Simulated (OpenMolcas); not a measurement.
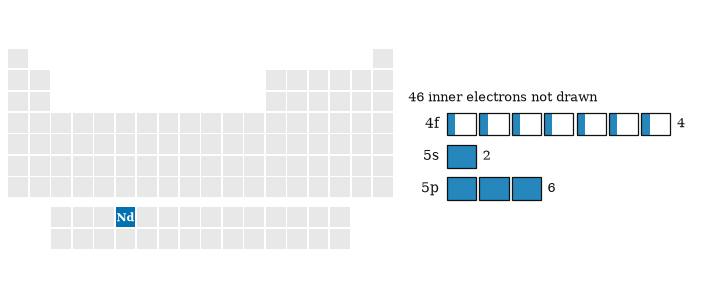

Left, the place of neodymium in the periodic table; right, the outer shells of the leading configuration of the lowest level: a box for each of the 2l + 1 orbitals, shaded by the share of the shell that is filled, with the electron count at the right.

**Multiconfigurational calculation for Nd²⁺ (part 1 of 2)**

- system: Nd²⁺, among 4 point charges of −2 e at 2.5 Å, tetrahedron (Td), whose field is part of the energies.
- method: state-averaged CASSCF, active space 4 electrons in the shell 4f, basis ANO-RCC-VDZP, DKH2 scalar Hamiltonian, spin-orbit coupling by RASSI with atomic mean-field integrals (OpenMolcas)

Input file:
```
&GATEWAY
Coord
1

Nd 0.0 0.0 0.0
Basis=ANO-RCC-VDZP
Group=NoSym
NoMove
AngMom=0.0 0.0 0.0
AMFI
XField
4 Angstrom 0
1.443376 1.443376 1.443376 -2.000000
1.443376 -1.443376 -1.443376 -2.000000
-1.443376 1.443376 -1.443376 -2.000000
-1.443376 -1.443376 1.443376 -2.000000
&SEWARD
&RASSCF
FileOrb=start.orb
Symmetry=1
Spin=5
nActEl=4 0 0
Inactive=27
Ras2=7
CIRoot=35 35 1
SDav=35
CIMx=300
Iter=120 100
PrWF=0.3
OrbListing=Nothing
MaxOrb=0
SupSym
1
14 28 29 30 31 32 33 34 53 54 55 56 57 58 59
>>> COPY $Project.JobIph JOB001
&RASSCF
FileOrb=start.orb
Symmetry=1
Spin=3
nActEl=4 0 0
Inactive=27
Ras2=7
CIRoot=162 162 1
SDav=210
CIMx=300
Iter=120 100
PrWF=0.3
OrbListing=Nothing
MaxOrb=0
CIOnly
SupSym
1
14 28 29 30 31 32 33 34 53 54 55 56 57 58 59
>>> COPY $Project.JobIph JOB002
&RASSCF
FileOrb=start.orb
Symmetry=1
Spin=1
nActEl=4 0 0
Inactive=27
Ras2=7
CIRoot=162 162 1
SDav=196
CIMx=300
Iter=120 100
PrWF=0.3
OrbListing=Nothing
MaxOrb=0
CIOnly
SupSym
1
14 28 29 30 31 32 33 34 53 54 55 56 57 58 59
>>> COPY $Project.JobIph JOB003
&RASSI
NrOfJobIphs=3 33 106 31
1 2 3 4 5 6 7 8 9 10 11 12 13 14 15 16 17 18 19 20 21 22 23 24 25 26 27
28 29 30 31 32 33
1 2 3 4 5 6 7 8 9 10 11 12 13 14 15 16 17 18 19 20 21 22 23 24 25 26 27
28 29 30 31 32 33 34 35 36 37 38 39 40 41 42 43 44 45 46 47 48 49 50 51
52 53 54 55 56 57 58 59 60 61 62 63 64 65 66 67 68 69 70 71 72 73 74 75
76 77 78 79 80 81 82 83 84 85 86 87 88 89 90 91 92 93 94 95 96 97 98 99
100 101 102 103 104 105 106
1 2 3 4 5 6 7 8 9 10 11 12 13 14 15 16 17 18 19 20 21 22 23 24 25 26 27
28 29 30 31
IphNames
JOB001
JOB002
JOB003
EJob
SpinOrbit
DIPRint=1.0
SOCoupling=1000.0
Subsets=2
Property=9
'ANGMOM' 1 'ANGMOM' 2 'ANGMOM' 3 'MLTPL  1' 1 'MLTPL  1' 2 'MLTPL  1' 3
'AMFI' 1 'AMFI' 2 'AMFI' 3
SOProperty=3
'ANGMOM' 1 'ANGMOM' 2 'ANGMOM' 3
```

The file start.orb holds starting orbitals from an earlier step. A driver script formed the levels outside the program, from RASSI's spin-orbit matrix and the active-space energies, averaged over the components of each term or state.

Launched with:
```bash
OMP_NUM_THREADS=1 MOLCAS_MEM=2252 MOLCAS_PROJECT=a pymolcas a.inp > a.log  # once for each step of the input, in one work folder
```

Output (extracts):
```
--- SEWARD ---
Basis set label: ND.ANO-RCC...7S6P4D2F1G.

      Electronic valence basis set:
      ------------------
      Associated Effective Charge  60.000000 au
      Associated Actual Charge     60.000000 au
      Nuclear Model: Point charge

      Shell  nPrim  nBasis  Cartesian Spherical Contaminant
         s      25       7        X
         p      22       6        X
         d      15       4                 X
         f      11       2                 X
         g       4       1                 X
                  Relativistic Douglas-Kroll-Hess integrals:
                    - DKH order of Hamiltonian: 2
                    - DKH order of Properties : 0
                  Atomic mean-field integrals
--- RASSCF ---
Wave function specifications:
      -----------------------------

      Number of closed shell electrons          54
      Number of electrons in active shells       4
      Max number of holes in RAS1 space          0
      Max nr of electrons in RAS3 space          0
      Number of inactive orbitals               27
      Number of active orbitals                  7
      Number of secondary orbitals              34
      Spin quantum number                      2.0
      State symmetry                             1
Orbital specifications:
      -----------------------

      Symmetry species                           1
                                                 a
      Frozen orbitals                            0
      Inactive orbitals                         27
      Active orbitals                            7
      RAS1 orbitals                              0
      RAS2 orbitals                              7
      RAS3 orbitals                              0
      Secondary orbitals                        34
      Deleted orbitals                           0
      Number of basis functions                 68
      Number of CSFs                            35
      Number of root(s) required                35
      Iter CI   SX   CI       RASSCF       Energy    max ROT     max BLB   max BLB  Level Ln srch  Step   QN
          iter iter root      energy       change     param      element    value   shift minimum  type update
 Nr of preliminary CI iterations:   1
      Total energies have been shifted. Add                -9000.00 au
        1   1    8    0  -618.78560763    0.00E+00  -5.77E-02   26  46 1  6.03E-02*  0.00   0.00    SX    NO
        2   1    8    0  -618.79391686   -8.31E-03*  5.01E-02   19  48 1 -5.27E-02*  0.00   0.00    SX    NO
        3   1    8    0  -618.79615238   -2.24E-03* -4.78E-02   21  50 1  4.80E-02*  0.00   0.00    SX    NO
        4   1    8    0  -618.79620360   -5.12E-05*  4.59E-02   19  48 1 -4.68E-02*  0.00   0.00    SX    NO
        5   1    8    0  -618.79738888   -1.19E-03*  1.97E-02   19  48 1  4.40E-02*  0.00   0.52    LS   YES
        6   1    7    0  -618.80337829   -5.99E-03*  1.80E-03   21  50 1  5.50E-03*  0.00   1.12    QN   YES
        7   1    6    0  -618.80345578   -7.75E-05*  2.83E-04   27  43 1  6.45E-04*  0.00   1.06    QN   YES
        8   1    5    0  -618.80345666   -8.80E-07*  1.19E-04   25  44 1  2.01E-04*  0.00   1.29    QN   YES
        9   1    5    0  -618.80345675   -8.39E-08* -7.87E-06   19  48 1 -1.85E-05   0.00   1.08    QN   YES
       10   1    4    0  -618.80345675   -1.16E-09   5.14E-07   25  40 1 -2.04E-06   0.00   1.07    QN   YES
      Convergence after 10 iterations
       11   1    4    0  -618.80345675    1.27E-11   5.14E-07   24  35 1  9.56E-08   0.00   1.07    QN   YES
      Natural orbitals and occupation numbers for root  1
      sym 1:   0.755011   0.262982   0.268316   0.848373   0.630063   0.735632   0.499624
      Natural orbitals and occupation numbers for root  2
      sym 1:   0.803861   0.262982   0.919545   0.352275   0.635778   0.470493   0.555066
      Natural orbitals and occupation numbers for root  3
      sym 1:   0.930768   0.703242   0.916656   0.275525   0.124623   0.327041   0.722146
::    RASSCF root number  1 Total energy:  -9618.86503911
::    RASSCF root number  2 Total energy:  -9618.86503911
::    RASSCF root number  3 Total energy:  -9618.86502211
::    RASSCF root number  4 Total energy:  -9618.86502211
::    RASSCF root number  5 Total energy:  -9618.86502211
::    RASSCF root number  6 Total energy:  -9618.86381697
::    RASSCF root number  7 Total energy:  -9618.86380467
::    RASSCF root number  8 Total energy:  -9618.86380467
::    RASSCF root number  9 Total energy:  -9618.86380467
::    RASSCF root number 10 Total energy:  -9618.86367821
::    RASSCF root number 11 Total energy:  -9618.86367821
::    RASSCF root number 12 Total energy:  -9618.86367821
::    RASSCF root number 13 Total energy:  -9618.86347846
::    RASSCF root number 14 Total energy:  -9618.80387494
::    RASSCF root number 15 Total energy:  -9618.80387494
::    RASSCF root number 16 Total energy:  -9618.80387494
::    RASSCF root number 17 Total energy:  -9618.80351366
::    RASSCF root number 18 Total energy:  -9618.80346318
::    RASSCF root number 19 Total energy:  -9618.80346318
::    RASSCF root number 20 Total energy:  -9618.80346318
::    RASSCF root number 21 Total energy:  -9618.80220474
::    RASSCF root number 22 Total energy:  -9618.77015057
::    RASSCF root number 23 Total energy:  -9618.77015057
::    RASSCF root number 24 Total energy:  -9618.77015057
::    RASSCF root number 25 Total energy:  -9618.76821862
::    RASSCF root number 26 Total energy:  -9618.76821862
::    RASSCF root number 27 Total energy:  -9618.76798420
::    RASSCF root number 28 Total energy:  -9618.76798420
::    RASSCF root number 29 Total energy:  -9618.76798420
::    RASSCF root number 30 Total energy:  -9618.76763304
--- RASSCF ---
Wave function specifications:
      -----------------------------

      Number of closed shell electrons          54
      Number of electrons in active shells       4
      Max number of holes in RAS1 space          0
      Max nr of electrons in RAS3 space          0
      Number of inactive orbitals               27
      Number of active orbitals                  7
      Number of secondary orbitals              34
      Spin quantum number                      1.0
      State symmetry                             1
Orbital specifications:
      -----------------------

      Symmetry species                           1
                                                 a
      Frozen orbitals                            0
      Inactive orbitals                         27
      Active orbitals                            7
      RAS1 orbitals                              0
      RAS2 orbitals                              7
      RAS3 orbitals                              0
      Secondary orbitals                        34
      Deleted orbitals                           0
      Number of basis functions                 68
      Number of CSFs                           210
      Number of root(s) required               162
      Iter CI   SX   CI       RASSCF       Energy    max ROT     max BLB   max BLB  Level Ln srch  Step   QN
          iter iter root      energy       change     param      element    value   shift minimum  type update
 Nr of preliminary CI iterations:   1
        1   1    0    0 -9618.72137694    0.00E+00   0.00E+00   31  56 1 -7.31E-03*  0.00   0.00    SX    NO
      Natural orbitals and occupation numbers for root  1
      sym 1:   0.587372   0.547803   0.601641   0.569519   0.569085   0.561632   0.562947
      Natural orbitals and occupation numbers for root  2
      sym 1:   0.546989   0.587782   0.561755   0.601515   0.563096   0.569100   0.569763
      Natural orbitals and occupation numbers for root  3
      sym 1:   0.563437   0.546791   0.569148   0.561452   0.601497   0.587866   0.569810
::    RASSCF root number  1 Total energy:  -9618.79236129
::    RASSCF root number  2 Total energy:  -9618.79236129
::    RASSCF root number  3 Total energy:  -9618.79236129
::    RASSCF root number  4 Total energy:  -9618.79235663
::    RASSCF root number  5 Total energy:  -9618.79235663
::    RASSCF root number  6 Total energy:  -9618.79234424
::    RASSCF root number  7 Total energy:  -9618.79234424
::    RASSCF root number  8 Total energy:  -9618.79234424
::    RASSCF root number  9 Total energy:  -9618.79231749
::    RASSCF root number 10 Total energy:  -9618.79230144
::    RASSCF root number 11 Total energy:  -9618.79230144
::    RASSCF root number 12 Total energy:  -9618.79230144
::    RASSCF root number 13 Total energy:  -9618.79228935
::    RASSCF root number 14 Total energy:  -9618.79228935
::    RASSCF root number 15 Total energy:  -9618.79228935
::    RASSCF root number 16 Total energy:  -9618.77308347
::    RASSCF root number 17 Total energy:  -9618.77308347
::    RASSCF root number 18 Total energy:  -9618.77308347
::    RASSCF root number 19 Total energy:  -9618.77250119
::    RASSCF root number 20 Total energy:  -9618.77250119
::    RASSCF root number 21 Total energy:  -9618.77250119
::    RASSCF root number 22 Total energy:  -9618.77186700
::    RASSCF root number 23 Total energy:  -9618.77186700
::    RASSCF root number 24 Total energy:  -9618.77153569
::    RASSCF root number 25 Total energy:  -9618.77153569
::    RASSCF root number 26 Total energy:  -9618.77153569
::    RASSCF root number 27 Total energy:  -9618.76531381
::    RASSCF root number 28 Total energy:  -9618.76486489
::    RASSCF root number 29 Total energy:  -9618.76486489
::    RASSCF root number 30 Total energy:  -9618.76486489
--- RASSCF ---
Wave function specifications:
      -----------------------------

      Number of closed shell electrons          54
      Number of electrons in active shells       4
      Max number of holes in RAS1 space          0
      Max nr of electrons in RAS3 space          0
      Number of inactive orbitals               27
      Number of active orbitals                  7
      Number of secondary orbitals              34
      Spin quantum number                      0.0
      State symmetry                             1
Orbital specifications:
      -----------------------

      Symmetry species                           1
                                                 a
      Frozen orbitals                            0
      Inactive orbitals                         27
      Active orbitals                            7
      RAS1 orbitals                              0
      RAS2 orbitals                              7
      RAS3 orbitals                              0
      Secondary orbitals                        34
      Deleted orbitals                           0
      Number of basis functions                 68
      Number of CSFs                           196
      Number of root(s) required               162
      Iter CI   SX   CI       RASSCF       Energy    max ROT     max BLB   max BLB  Level Ln srch  Step   QN
          iter iter root      energy       change     param      element    value   shift minimum  type update
 Nr of preliminary CI iterations:   1
        1   1    0    0 -9618.66036750    0.00E+00   0.00E+00   31  56 1 -1.25E-02*  0.00   0.00    SX    NO
      Natural orbitals and occupation numbers for root  1
      sym 1:   0.888709   0.270942   0.303273   0.390596   0.667096   0.761035   0.718350
      Natural orbitals and occupation numbers for root  2
      sym 1:   0.860922   0.270942   0.603494   0.514347   0.242128   0.688105   0.820062
      Natural orbitals and occupation numbers for root  3
      sym 1:   0.228350   0.843235   0.266799   0.540159   0.583784   0.839354   0.698319
::    RASSCF root number  1 Total energy:  -9618.74876609
::    RASSCF root number  2 Total energy:  -9618.74876609
::    RASSCF root number  3 Total energy:  -9618.74875328
::    RASSCF root number  4 Total energy:  -9618.74875328
::    RASSCF root number  5 Total energy:  -9618.74875328
::    RASSCF root number  6 Total energy:  -9618.74848254
::    RASSCF root number  7 Total energy:  -9618.74848254
::    RASSCF root number  8 Total energy:  -9618.74848254
::    RASSCF root number  9 Total energy:  -9618.74820691
::    RASSCF root number 10 Total energy:  -9618.74813442
::    RASSCF root number 11 Total energy:  -9618.74813442
::    RASSCF root number 12 Total energy:  -9618.74813442
::    RASSCF root number 13 Total energy:  -9618.74807564
::    RASSCF root number 14 Total energy:  -9618.74807564
::    RASSCF root number 15 Total energy:  -9618.74781449
::    RASSCF root number 16 Total energy:  -9618.74781449
::    RASSCF root number 17 Total energy:  -9618.74781449
::    RASSCF root number 18 Total energy:  -9618.73549508
::    RASSCF root number 19 Total energy:  -9618.73549508
::    RASSCF root number 20 Total energy:  -9618.73549508
::    RASSCF root number 21 Total energy:  -9618.73472417
::    RASSCF root number 22 Total energy:  -9618.73472417
::    RASSCF root number 23 Total energy:  -9618.72644352
::    RASSCF root number 24 Total energy:  -9618.72585721
::    RASSCF root number 25 Total energy:  -9618.72585721
::    RASSCF root number 26 Total energy:  -9618.72585721
::    RASSCF root number 27 Total energy:  -9618.72542922
::    RASSCF root number 28 Total energy:  -9618.72542922
::    RASSCF root number 29 Total energy:  -9618.72336080
::    RASSCF root number 30 Total energy:  -9618.72336080
```

(Continued in part 2.) Outcome of the run: converged.

The OpenMolcas run behind this took 69 s of wall time on one thread of Arm Neoverse V2. The host was shared, so the time is rough.
